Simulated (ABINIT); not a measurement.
A series of runs on Diamond (Fd-3m, 2 atoms a cell).

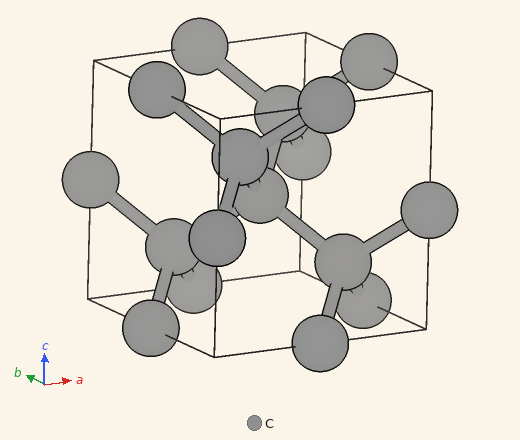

The structure (carbon grey). Some periodic images of atoms are drawn too.

The structure is cubic, space group Fd-3m (No. 227). Conventional cell: a = 3.567 Å, b = 3.567 Å, c = 3.567 Å, α = 90.00°, β = 90.00°, γ = 90.00°. Nearest to C lie 4 C at 1.54 Å.

```xyz
2
Lattice="0.0000 1.7834 1.7834 1.7834 0.0000 1.7834 1.7834 1.7834 0.0000" Properties=species:S:1:pos:R:3 pbc="T T T"
C     0.0000    0.0000    0.0000
C     0.8917    0.8917    0.8917
```

The cell and positions come from the Crystallography Open Database and are kept as given unless a step says otherwise.

One G0W0 run on PBE (8×8×8 mesh, 66 bands, screening to 244.9 eV, Godby-Needs plasmon pole) corrected all points of the mesh. The rows give the lowest empty level at some of them and its correction, each set counted from its own valence top. Program: ABINIT 10.8.3.

| k point | PBE level (eV) | correction (eV) |
| --- | --- | --- |
| (0.375, 0.375, 0.000) | 4.19 | 1.285 |
| (0.500, 0.375, 0.000) | 5.038 | 1.278 |
| (-0.375, 0.375, 0.000) | 5.742 | 1.312 |
| (0.500, 0.375, 0.125) | 6.377 | 1.482 |
| (-0.125, 0.125, 0.000) | 6.786 | 1.866 |
| (0.500, 0.250, 0.125) | 8.02 | 1.673 |
| (-0.250, 0.375, 0.125) | 8.43 | 1.546 |

**Question.** Fit the values against the PBE level by a straight line and predict the withheld point, (-0.375, 0.375, 0.125) (PBE level = 7.591). How good is the prediction?

Least squares: the means are x = 6.369 and y = 1.492 eV; Σ(x − x̄)(y − ȳ) = 1.415 and Σ(x − x̄)² = 14.06, so the slope is 0.1006.

correction: 0.851 +0.1006 x eV, with an r.m.s. residual of 0.148 eV. It predicts 1.615 eV; the run gave 1.481 eV, a miss of −0.134 eV, 23 % of the range of the series. The form is too simple for this series.

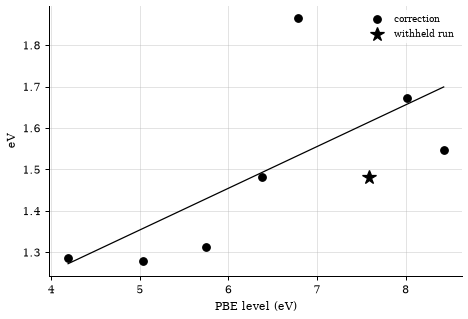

The fit and the withheld run.

A rigid shift has slope zero. Here the lowest empty band is stretched by 10.1 %, and over these points the correction spans 0.59 eV. The scatter about the line shows that the correction follows the character of each state, not its energy alone.

Limits: not at the basis limit.

Wall times in the study that this comes from, which may hold more runs than are used here (ABINIT, PBE, C, 2 atoms, cutoff 37 Ha), all on 4 MPI ranks of Arm Neoverse V1, shared host:

| run | k-mesh | bands | screening cutoff | frequencies | wall time |
| --- | --- | --- | --- | --- | --- |
| SCF | 10×10×10 | – | – | – | 3.9 s |
| states at fixed density | 8×8×8 | 74 | – | – | 8 s |
| screening | 8×8×8 | 66 | 9 Ha | plasmon pole | 49 s |
| G0W0 self-energy | 8×8×8 | 66 | 9 Ha | plasmon pole | 9.4 min |

Each time is that of one step. Some steps read the files of earlier runs, which need not all be listed here.

[Paths, hosts, dates, memory and timing lines, banners, echoed tables and standing remarks are left out of the program output.]

[Logs are printed without paths, hosts, clocks, repeated set-up lines and the standing remarks that a program may print on its own settings, such as how far it seeks lower states.]

[Runs of the session that timed out or met a known fault of the program may be left out.]

[Hosts, paths, dates, database ids (printed as entryN), source tags and the programs' standing remarks are cut or masked in the printed files.]

[G0W0 gaps are taken among the corrected bands and points alone; a level outside them can change the order at an edge.]

[Where the unnamed code stands beside ABINIT at settings called matched, ABINIT's density can come from a denser mesh and the files from another edition; pairs whose starting gaps differed by over 0.03 eV were left out, so agreement reads better than it is.]
